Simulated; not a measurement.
# La2O3 (P-3m1): the host for defect calculations, part 2 of 2

Aim: the runs on the perfect crystal La2O3 (P-3m1) that a defect calculation needs first.

Plane-wave PAW DFT, PBEsol; relaxation of the host's cell and atoms (the session's first sound run).

So far. Step 3 (Dielectric tensors of the host): The principal values of the electronic dielectric tensor are 4.84, 4.91 and 4.91. The principal values of the static dielectric tensor are 26.37, 26.37 and 27.13.

### Step 4. Defect free supercell on its symmetric sites

This step: plane-wave PAW DFT, PBEsol; single point of the defect-free supercell.

System of this step: La2O3 (P-3m1). It takes space group P-3m1 (No. 164, trigonal). Conventional cell: a = 3.906 Å, b = 3.906 Å, c = 6.041 Å, α = 90.00°, β = 90.00°, γ = 120.00°. La has 7 O at 2.35 to 2.70 Å nearest. Nearest to O lie 4 La at 2.35 to 2.42 Å. Nearest to O lie 6 La at 2.70 Å. Farther neighbours and most contacts between anions are not listed.

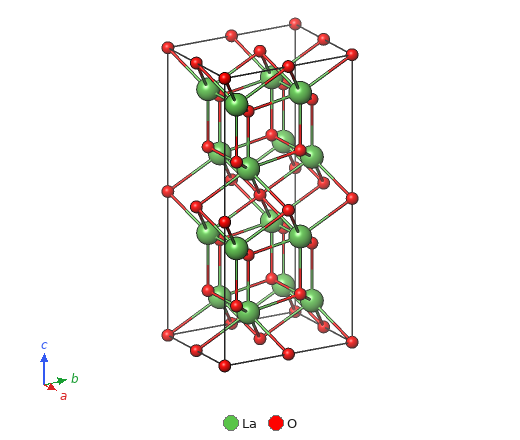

The cell of this step (lanthanum green, oxygen red). Bonds to atoms that aren't drawn are left out. Some periodic images of atoms are drawn too.

pristine.point/input.yaml

```yaml
crystal:
  lattice:
    - [7.8117171873, -5.74e-08, 0.0]
    - [-3.905858544, 6.76514556, 0.0]
    - [0.0, 0.0, 12.0826819538]
  atoms:
    - { symbol: La, position: [0.3333333334, 0.1666666666, 0.3773012146] }
    - { symbol: La, position: [0.1666666666, 0.3333333334, 0.1226987854] }
    - { symbol: O, position: [0.3333333334, 0.1666666666, 0.1770143394] }
    - { symbol: O, position: [0.1666666666, 0.3333333334, 0.3229856606] }
    - { symbol: O, position: [0.0, 0.0, 0.0] }
    - { symbol: La, position: [0.3333333334, 0.1666666666, 0.8773012146] }
    - { symbol: La, position: [0.1666666666, 0.3333333334, 0.6226987854] }
    - { symbol: O, position: [0.3333333334, 0.1666666666, 0.6770143394] }
    - { symbol: O, position: [0.1666666666, 0.3333333334, 0.8229856606] }
    - { symbol: O, position: [0.0, 0.0, 0.5] }
    - { symbol: La, position: [0.3333333334, 0.6666666666, 0.3773012146] }
    - { symbol: La, position: [0.1666666666, 0.8333333333, 0.1226987854] }
    - { symbol: O, position: [0.3333333334, 0.6666666666, 0.1770143394] }
    - { symbol: O, position: [0.1666666666, 0.8333333333, 0.3229856606] }
    - { symbol: O, position: [0.0, 0.5, 0.0] }
    - { symbol: La, position: [0.3333333334, 0.6666666666, 0.8773012146] }
    - { symbol: La, position: [0.1666666666, 0.8333333333, 0.6226987854] }
    - { symbol: O, position: [0.3333333334, 0.6666666666, 0.6770143394] }
    - { symbol: O, position: [0.1666666666, 0.8333333333, 0.8229856606] }
    - { symbol: O, position: [0.0, 0.5, 0.5] }
    - { symbol: La, position: [0.8333333333, 0.1666666666, 0.3773012146] }
    - { symbol: La, position: [0.6666666666, 0.3333333334, 0.1226987854] }
    - { symbol: O, position: [0.8333333333, 0.1666666666, 0.1770143394] }
    - { symbol: O, position: [0.6666666666, 0.3333333334, 0.3229856606] }
    - { symbol: O, position: [0.5, 0.0, 0.0] }
    - { symbol: La, position: [0.8333333333, 0.1666666666, 0.8773012146] }
    - { symbol: La, position: [0.6666666666, 0.3333333334, 0.6226987854] }
    - { symbol: O, position: [0.8333333333, 0.1666666666, 0.6770143394] }
    - { symbol: O, position: [0.6666666666, 0.3333333334, 0.8229856606] }
    - { symbol: O, position: [0.5, 0.0, 0.5] }
    - { symbol: La, position: [0.8333333333, 0.6666666666, 0.3773012146] }
    - { symbol: La, position: [0.6666666666, 0.8333333333, 0.1226987854] }
    - { symbol: O, position: [0.8333333333, 0.6666666666, 0.1770143394] }
    - { symbol: O, position: [0.6666666666, 0.8333333333, 0.3229856606] }
    - { symbol: O, position: [0.5, 0.5, 0.0] }
    - { symbol: La, position: [0.8333333333, 0.6666666666, 0.8773012146] }
    - { symbol: La, position: [0.6666666666, 0.8333333333, 0.6226987854] }
    - { symbol: O, position: [0.8333333333, 0.6666666666, 0.6770143394] }
    - { symbol: O, position: [0.6666666666, 0.8333333333, 0.8229856606] }
    - { symbol: O, position: [0.5, 0.5, 0.5] }
basis:
  ecutwfc: 420
  xc_grid: 2
hamiltonian:
  xc: pbesol
kpoints:
  mp_grid: { grid: [1, 1, 1], shift: [0.25, 0.25, 0.25] }
scf:
  occupations: { method: fermi_dirac, width: 0.01 }
  max_iter: 80
output:
  forces: true
checkpoint:
  write: "../pristine.point.run"
  compress: false
  write_wavefunctions: false
  write_every: 100000
```

The run is started by

```sh
> dft run input.yaml --threads 2 --pin off --max-ram 3768MiB --backend cpu --events-out ev --progress --plain --runs-dir out
```

Numbers of over 12 decimals in the logs are rounded to 6 here.

Output:

```text
[...]
Crystal: 40 atoms, lattice volume = 638.538 Å³
Basis set: ecut = 420 eV, 12383 PW (Γ), exchange–correlation on 108×108×162 points (8 copies of the dense FFT grid, shifted against one another)
Bands: 200, of which v1, the nominal top of the filled ones, is band 160 counted from 1 (159 counted from 0)
Symmetry: 16 space group operations
k-points: 1
[...]
SCF iter   1: F=—  HF=-112118.768225 eV  |F-HF|=—  |Δ(HF+E_count)|=         —  Δρ=1.66e-2  dr2=1.61e0  ethr=1.77e-3  ⟨swp⟩=6.0  Hψ=832  notcnv=0  defer=13
[...]
SCF iter   9: F=-112118.437867 eV  HF=-112118.437867 eV  |F-HF|=1.12e-9  |Δ(HF+E_count)|=   1.16e-7  Δρ=6.97e-7  dr2=3.77e-9  ethr=3.13e-11  ⟨swp⟩=4.0  Hψ=653  notcnv=0
SCF 1 converged in 9 iterations: F = -112118.437867 eV  dr2 = 3.77e-9
[...]
SCF converged after 9 iterations
Free energy (F): -112118.437867 eV
[...]
Internal energy: -112118.437867 eV  (E = F + TS)
E sigma→0 (E₀):  -112118.437867 eV
Fermi energy:    11.748713 eV
[...]
--- Forces (eV/Å), atoms counted from 1 ---
  atom   1  La     0.14128196    -0.07898577    -0.00502378
  atom   2  La    -0.14128196     0.07898577     0.00502378
  atom   3  O      0.14206446    -0.08392493    -0.06024289
  atom   4  O     -0.14206446     0.08392493     0.06024289
  atom   5  O     -0.00000000    -0.00000000    -0.00000000
  atom   6  La     0.14128196    -0.07898577    -0.00502378
  atom   7  La    -0.14128196     0.07898577     0.00502378
  atom   8  O      0.14206446    -0.08392493    -0.06024289
  atom   9  O     -0.14206446     0.08392493     0.06024289
  atom  10  O      0.00000000    -0.00000000    -0.00000000
  atom  11  La     0.14128196    -0.07898577    -0.00502378
  atom  12  La    -0.14128196     0.07898577     0.00502378
  atom  13  O      0.14206446    -0.08392493    -0.06024289
  atom  14  O     -0.14206446     0.08392493     0.06024289
  atom  15  O      0.00000000     0.00000000    -0.00000000
  atom  16  La     0.14128196    -0.07898577    -0.00502378
  atom  17  La    -0.14128196     0.07898577     0.00502378
  atom  18  O      0.14206446    -0.08392493    -0.06024289
  atom  19  O     -0.14206446     0.08392493     0.06024289
  atom  20  O      0.00000000    -0.00000000    -0.00000000
  atom  21  La     0.14128196    -0.07898577    -0.00502378
  atom  22  La    -0.14128196     0.07898577     0.00502378
  atom  23  O      0.14206446    -0.08392493    -0.06024289
  atom  24  O     -0.14206446     0.08392493     0.06024289
  atom  25  O      0.00000000    -0.00000000     0.00000000
  atom  26  La     0.14128196    -0.07898577    -0.00502378
  atom  27  La    -0.14128196     0.07898577     0.00502378
  atom  28  O      0.14206446    -0.08392493    -0.06024289
  atom  29  O     -0.14206446     0.08392493     0.06024289
  atom  30  O      0.00000000     0.00000000     0.00000000
  atom  31  La     0.14128196    -0.07898577    -0.00502378
  atom  32  La    -0.14128196     0.07898577     0.00502378
  atom  33  O      0.14206446    -0.08392493    -0.06024289
  atom  34  O     -0.14206446     0.08392493     0.06024289
  atom  35  O      0.00000000    -0.00000000     0.00000000
  atom  36  La     0.14128196    -0.07898577    -0.00502378
  atom  37  La    -0.14128196     0.07898577     0.00502378
  atom  38  O      0.14206446    -0.08392493    -0.06024289
  atom  39  O     -0.14206446     0.08392493     0.06024289
  atom  40  O     -0.00000000     0.00000000    -0.00000000
  max |Σ_I F_I| component: 8.33e-17 eV/Å
```

It took 10 s on 2 threads of Arm Neoverse N1, shared host; peak memory 1.1 GiB; 19 s of CPU time.

Force (size) by element, in eV/Å:

```csv
element,atoms,mean,spread (r.m.s.),least,largest
La,16,0.162,0.000,0.162,0.162
O,24,0.117,0.083,0.000,0.176
```

The atoms with the largest values:

```csv
atom,"x, y, z (Å)",force (eV/Å)
O3,"1.95, 1.13, 2.14","0.142, -0.084, -0.060"
O9,"0.00, 2.26, 9.94","-0.142, 0.084, 0.060"
O14,"-1.95, 5.64, 3.90","-0.142, 0.084, 0.060"
O34,"1.95, 5.64, 3.90","-0.142, 0.084, 0.060"
O8,"1.95, 1.13, 8.18","0.142, -0.084, -0.060"
O13,"0.00, 4.51, 2.14","0.142, -0.084, -0.060"
O19,"-1.95, 5.64, 9.94","-0.142, 0.084, 0.060"
O4,"0.00, 2.26, 3.90","-0.142, 0.084, 0.060"
```

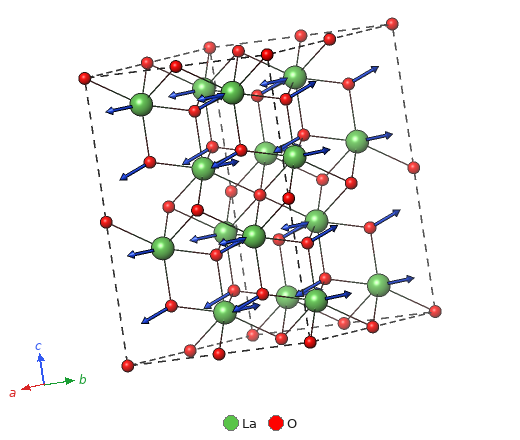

Force as arrows, the longest 0.176 eV/Å. Bonds to atoms that aren't drawn are left out. Some periodic images of atoms are drawn too.

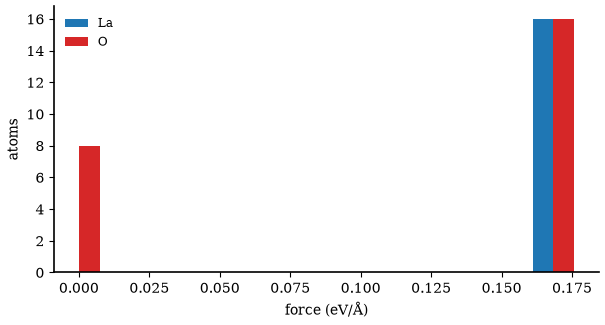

Force as a stacked histogram.

### Step 5. Defect free supercell relaxed from displaced atoms

This step: plane-wave PAW DFT, PBEsol; relaxation of the defect-free supercell from random displacements, a test of the host's stability.

pristine.rattled/input.yaml, as its differences from pristine.point/input.yaml of step 4:

```diff
@@ -58,4 +58,8 @@
   forces: true
+relax:
+  f_tol: 0.01
+  max_steps: 120
+  random_displacement: { amplitude: 0.08, seed: 2873 }
 checkpoint:
-  write: "../pristine.point.run"
+  write: "../pristine.rattled.run"
   compress: false
```

Output:

```text
[...]
Crystal: 40 atoms, lattice volume = 638.538 Å³
Basis set: ecut = 420 eV, 12383 PW (Γ), exchange–correlation on 108×108×162 points (8 copies of the dense FFT grid, shifted against one another)
Bands: 200, of which v1, the nominal top of the filled ones, is band 160 counted from 1 (159 counted from 0)
Symmetry: 1 space group operations
k-points: 1
[...]
SCF iter   1: F=—  HF=-112117.722287 eV  |F-HF|=—  |Δ(HF+E_count)|=         —  Δρ=1.67e-2  dr2=1.67e0  ethr=1.77e-3  ⟨swp⟩=5.0  Hψ=806  notcnv=0  defer=15
[...]
SCF iter   8: F=-112117.382574 eV  HF=-112117.382574 eV  |F-HF|=6.24e-7  |Δ(HF+E_count)|=   7.56e-7  Δρ=1.37e-5  dr2=1.53e-6  ethr=7.81e-10  ⟨swp⟩=3.0  Hψ=691  notcnv=0
SCF 1 converged in 8 iterations: F = -112117.382574 eV  dr2 = 1.53e-6
[...]
relax step   1: F+E_penalty+E_count = -112117.38257433 eV  Δ(F+E_penalty+E_count) = +0.000e0 eV  max|allowed force component| = 1.460e0 eV/Å  Δτ_max = 0.0000 Å  (8 SCF iters, dr2 threshold 2.50e-6 eV, accepted)
[...]
relax step   2: F+E_penalty+E_count = -112117.31494396 eV  Δ(F+E_penalty+E_count) = +6.763e-2 eV  max|allowed force component| = 1.841e0 eV/Å  Δτ_max = 0.1958 Å  (8 SCF iters, dr2 threshold 1.00e-4 eV, rejected (line search))
relax step   3: F+E_penalty+E_count = -112118.46376655 eV  Δ(F+E_penalty+E_count) = -1.081e0 eV  max|allowed force component| = 1.028e-1 eV/Å  Δτ_max = 0.0979 Å  (10 SCF iters, accepted)
relax step   4: F+E_penalty+E_count = -112118.46748541 eV  Δ(F+E_penalty+E_count) = -3.719e-3 eV  max|allowed force component| = 6.662e-2 eV/Å  Δτ_max = 0.0355 Å  (7 SCF iters, dr2 threshold 6.60e-7 eV, accepted)
relax step   5: F+E_penalty+E_count = -112118.47629405 eV  Δ(F+E_penalty+E_count) = -8.809e-3 eV  max|allowed force component| = 4.189e-2 eV/Å  Δτ_max = 0.0211 Å  (7 SCF iters, dr2 threshold 2.77e-7 eV, accepted)
relax step   6: F+E_penalty+E_count = -112118.46010471 eV  Δ(F+E_penalty+E_count) = +1.619e-2 eV  max|allowed force component| = 8.892e-2 eV/Å  Δτ_max = 0.0180 Å  (7 SCF iters, dr2 threshold 6.94e-7 eV, rejected (line search))
relax step   7: F+E_penalty+E_count = -112118.47712130 eV  Δ(F+E_penalty+E_count) = -8.272e-4 eV  max|allowed force component| = 1.895e-2 eV/Å  Δτ_max = 0.0069 Å  (7 SCF iters, accepted)
relax step   8: F+E_penalty+E_count = -112118.47576211 eV  Δ(F+E_penalty+E_count) = +1.359e-3 eV  max|allowed force component| = 4.183e-2 eV/Å  Δτ_max = 0.0049 Å  (6 SCF iters, rejected (line search))
relax step   9: F+E_penalty+E_count = -112118.47738645 eV  Δ(F+E_penalty+E_count) = -2.652e-4 eV  max|allowed force component| = 1.126e-2 eV/Å  Δτ_max = 0.0024 Å  (6 SCF iters, accepted)
relax step  10: F+E_penalty+E_count = -112118.47410066 eV  Δ(F+E_penalty+E_count) = +3.286e-3 eV  max|allowed force component| = 5.385e-2 eV/Å  Δτ_max = 0.0078 Å  (7 SCF iters, rejected (line search))
relax step  11: F+E_penalty+E_count = -112118.47747866 eV  Δ(F+E_penalty+E_count) = -9.221e-5 eV  max|allowed force component| = 1.032e-2 eV/Å  Δτ_max = 0.0039 Å  (7 SCF iters, accepted)
SCF iter   1: F=—  HF=-112118.476554 eV  |F-HF|=—  |Δ(HF+E_count)|=         —  Δρ=2.04e-4  dr2=2.35e-4  ethr=6.13e-7  ⟨swp⟩=3.0  Hψ=375  notcnv=0  defer=33
[...]
SCF iter   6: F=-112118.477559 eV  HF=-112118.477559 eV  |F-HF|=2.85e-9  |Δ(HF+E_count)|=   4.05e-8  Δρ=1.64e-6  dr2=1.48e-8  ethr=3.13e-11  ⟨swp⟩=4.0  Hψ=668  notcnv=0
SCF 12 converged in 6 iterations: F = -112118.477559 eV  dr2 = 1.48e-8
relax step  12: F+E_penalty+E_count = -112118.47755881 eV  Δ(F+E_penalty+E_count) = -8.015e-5 eV  max|allowed force component| = 7.266e-3 eV/Å  Δτ_max = 0.0030 Å  (6 SCF iters, accepted)
SCF converged after 6 iterations
Free energy (F): -112118.477559 eV
[...]
Internal energy: -112118.477559 eV  (E = F + TS)
E sigma→0 (E₀):  -112118.477559 eV
Fermi energy:    11.764796 eV
[...]
--- Forces (eV/Å), atoms counted from 1 ---
  atom   1  La    -0.00526255     0.00123827     0.00103151
  atom   2  La    -0.00309692    -0.00048472    -0.00666777
  atom   3  O      0.00180211     0.00083580     0.00062361
  atom   4  O      0.00430726     0.00009077    -0.00075692
  atom   5  O      0.00013057     0.00175262    -0.00028999
  atom   6  La     0.00199709    -0.00035683     0.00268165
  atom   7  La     0.00279402     0.00107779     0.00316936
  atom   8  O     -0.00377980     0.00039640     0.00098034
  atom   9  O     -0.00314859     0.00034699     0.00043269
  atom  10  O      0.00032735    -0.00219139    -0.00066041
  atom  11  La     0.00016486     0.00406146    -0.00063917
  atom  12  La    -0.00056998    -0.00099306    -0.00632097
  atom  13  O     -0.00075849    -0.00057763     0.00135106
  atom  14  O      0.00326971    -0.00452395    -0.00055589
  atom  15  O      0.00019306    -0.00223260     0.00018902
  atom  16  La     0.00078485    -0.00213545     0.00307715
  atom  17  La     0.00042964    -0.00421297     0.00322945
  atom  18  O     -0.00026327     0.00344055    -0.00031233
  atom  19  O      0.00061951     0.00047220    -0.00184177
  atom  20  O     -0.00222355     0.00250256    -0.00252836
  atom  21  La    -0.00199636    -0.00456229    -0.00075799
  atom  22  La    -0.00149305     0.00077103    -0.00726580
  atom  23  O      0.00296830     0.00085652     0.00013619
  atom  24  O      0.00326815     0.00195408     0.00011607
  atom  25  O     -0.00122802     0.00350493     0.00017268
  atom  26  La     0.00117494     0.00183190     0.00417092
  atom  27  La     0.00489498    -0.00042602     0.00258177
  atom  28  O     -0.00473068     0.00076373    -0.00177169
  atom  29  O     -0.00120603    -0.00156673     0.00164003
  atom  30  O      0.00168571    -0.00171858     0.00213747
  atom  31  La    -0.00507794     0.00430226    -0.00085663
  atom  32  La    -0.00147973     0.00109643    -0.00443116
  atom  33  O      0.00148791    -0.00145692     0.00163376
  atom  34  O      0.00043421    -0.00181876    -0.00050228
  atom  35  O      0.00191002    -0.00312357     0.00352964
  atom  36  La     0.00006915    -0.00007333     0.00348287
  atom  37  La     0.00070323    -0.00518682     0.00290364
  atom  38  O      0.00009628     0.00282113    -0.00194085
  atom  39  O      0.00003485     0.00086477    -0.00165174
  atom  40  O      0.00076956     0.00266221     0.00047349
  max |Σ_I F_I| component: 7.35e-6 eV/Å
--- Relaxed structure (12 steps of the walk, 8 accepted, 0 SCFs on fresh bases) ---
  F+E_penalty+E_count = -112118.47755881 eV   max|allowed force component| = 7.266e-3 eV/Å
  atoms:
    - { symbol: La, position: [0.336172, 0.165818, 0.376611] }
    - { symbol: La, position: [0.166857, 0.334858, 0.121804] }
    - { symbol: O, position: [0.335571, 0.166116, 0.175533] }
    - { symbol: O, position: [0.167296, 0.334495, 0.322773] }
    - { symbol: O, position: [0.001341, 0.000159, -0.000829] }
    - { symbol: La, position: [0.336068, 0.165807, 0.876592] }
    - { symbol: La, position: [0.166791, 0.334751, 0.621704] }
    - { symbol: O, position: [0.335631, 0.166094, 0.675602] }
    - { symbol: O, position: [0.167386, 0.334478, 0.822757] }
    - { symbol: O, position: [0.001572, 0.000499, 0.499290] }
    - { symbol: La, position: [0.336069, 0.665714, 0.376658] }
    - { symbol: La, position: [0.166829, 0.834766, 0.121810] }
    - { symbol: O, position: [0.335592, 0.666100, 0.175697] }
    - { symbol: O, position: [0.167321, 0.834544, 0.322849] }
    - { symbol: O, position: [0.001565, 0.500476, -0.000748] }
    - { symbol: La, position: [0.336127, 0.665857, 0.876541] }
    - { symbol: La, position: [0.166856, 0.834915, 0.621711] }
    - { symbol: O, position: [0.335565, 0.666087, 0.675463] }
    - { symbol: O, position: [0.167331, 0.834542, 0.822724] }
    - { symbol: O, position: [0.001409, 0.500090, 0.499137] }
    - { symbol: La, position: [0.836149, 0.165878, 0.376641] }
    - { symbol: La, position: [0.666894, 0.334817, 0.121788] }
    - { symbol: O, position: [0.835521, 0.166100, 0.175599] }
    - { symbol: O, position: [0.667331, 0.334481, 0.322735] }
    - { symbol: O, position: [0.501416, 2.4394072337014712e-5, -0.000844] }
    - { symbol: La, position: [0.836073, 0.165733, 0.876564] }
    - { symbol: La, position: [0.666765, 0.334797, 0.621733] }
    - { symbol: O, position: [0.835597, 0.166085, 0.675590] }
    - { symbol: O, position: [0.667385, 0.334516, 0.822783] }
    - { symbol: O, position: [0.501448, 0.000515, 0.499157] }
    - { symbol: La, position: [0.836093, 0.665685, 0.376643] }
    - { symbol: La, position: [0.666834, 0.834775, 0.121821] }
    - { symbol: O, position: [0.835541, 0.666073, 0.175644] }
    - { symbol: O, position: [0.667399, 0.834517, 0.322915] }
    - { symbol: O, position: [0.501486, 0.500562, -0.000889] }
    - { symbol: La, position: [0.836075, 0.665835, 0.876558] }
    - { symbol: La, position: [0.666889, 0.834928, 0.621685] }
    - { symbol: O, position: [0.835524, 0.666078, 0.675505] }
    - { symbol: O, position: [0.667367, 0.834526, 0.822667] }
    - { symbol: O, position: [0.501334, 0.500009, 0.499098] }
```

Elapsed: 4.3 min, on 2 threads; peak memory 1.1 GiB.

Relaxation path:

```csv
step,energy less that of the first step (eV),largest force component (eV/Å)
1,0.0000,1.4604
2,0.0676,1.8412
3,-1.0812,0.1028
4,-1.0849,0.0666
5,-1.0937,0.0419
6,-1.0775,0.0889
7,-1.0945,0.0190
8,-1.0932,0.0418
9,-1.0948,0.0113
10,-1.0915,0.0538
11,-1.0949,0.0103
12,-1.0950,0.0073
```

Relaxation steps 2, 6, 8, 10 were tried and not accepted.

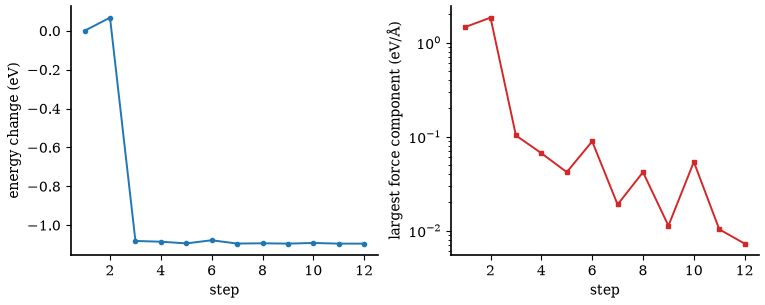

Energy and largest force along the relaxation.

The atoms that moved most (Å, from the sites as typed, ahead of the random displacement, the mean shift of all atoms taken out):

```csv
atom,dx,dy,dz,length
La31,0.015,-0.009,0.002,0.018
La17,-0.015,0.009,-0.002,0.017
La37,-0.015,0.009,-0.002,0.017
La11,0.015,-0.008,0.002,0.017
La1,0.015,-0.008,0.002,0.017
La27,-0.015,0.008,-0.002,0.017
La26,0.015,-0.008,0.001,0.017
La2,-0.015,0.008,-0.001,0.017
```

The relaxed structure:

```xyz
40
Lattice="7.8117 0.0000 0.0000 -3.9059 6.7651 0.0000 0.0000 0.0000 12.0827" Properties=species:S:1:pos:R:3 pbc="T T T"
La    1.9784    1.1218    4.5505
La   -0.0045    2.2654    1.4717
O     1.9726    1.1238    2.1209
O     0.0004    2.2629    3.9000
O     0.0098    0.0011   -0.0100
La    1.9777    1.1217   10.5916
La   -0.0046    2.2646    7.5119
O     1.9731    1.1237    8.1631
O     0.0011    2.2628    9.9411
O     0.0103    0.0034    6.0328
La    0.0251    4.5037    4.5510
La   -1.9573    5.6473    1.4718
O     0.0199    4.5063    2.1229
O    -1.9525    5.6458    3.9009
O    -1.9426    3.3858   -0.0090
La    0.0250    4.5046   10.5910
La   -1.9576    5.6483    7.5119
O     0.0197    4.5062    8.1614
O    -1.9525    5.6458    9.9407
O    -1.9423    3.3832    6.0309
La    5.8839    1.1222    4.5508
La    3.9018    2.2651    1.4715
O     5.8781    1.1237    2.1217
O     3.9066    2.2628    3.8995
O     3.9168    0.0002   -0.0102
La    5.8838    1.1212   10.5912
La    3.9009    2.2650    7.5122
O     5.8787    1.1236    8.1629
O     3.9069    2.2630    9.9414
O     3.9152    0.0035    6.0312
La    3.9313    4.5035    4.5509
La    1.9486    5.6474    1.4719
O     3.9254    4.5061    2.1223
O     1.9540    5.6456    3.9017
O     1.9623    3.3864   -0.0107
La    3.9305    4.5045   10.5912
La    1.9484    5.6484    7.5116
O     3.9253    4.5061    8.1619
O     1.9537    5.6457    9.9400
O     1.9633    3.3826    6.0304
```

The relaxation ends 27 meV an atom lower than the displaced start, with a largest force component of 0.0073 eV/Å.

### Step 6. Outcome

```
primitive cell vectors, lengths                        : 3.906, 3.906, 6.041 Å
electronic dielectric constant                         : principal values (4.84, 4.91, 4.91)
static dielectric constant                             : principal values (26.37, 26.37, 27.13)
gap on the k-mesh of the response run (PBEsol)         : 3.86 eV
symmetric supercell less the displaced and relaxed one : 0.040 eV
```

**Reading.** Step 5: The energy fell by 1.095 eV from the randomly displaced start; against the sites as typed, La31 ends farthest off, by 0.02 Å, once the mean shift is taken out. The displaced cell ends a little lower than the symmetric single point, which was not relaxed at these k-points, and keeps its space group, so no other structure shows. The k-mesh can miss the band edges, so this gap is an upper bound at this level. All at zero temperature.

[Logs are printed without paths, hosts, clocks, repeated set-up lines and the standing remarks that a program may print on its own settings, such as how far it seeks lower states.]

[Hosts, paths, dates, database ids (printed as entryN), source tags and the programs' standing remarks are cut or masked in the printed files.]

[Runs of the host that timed out are not shown.]

[For some hosts the program warned that the k-mesh of the response run may be too coarse for force constants and the static dielectric constant; such warnings are not always shown.]
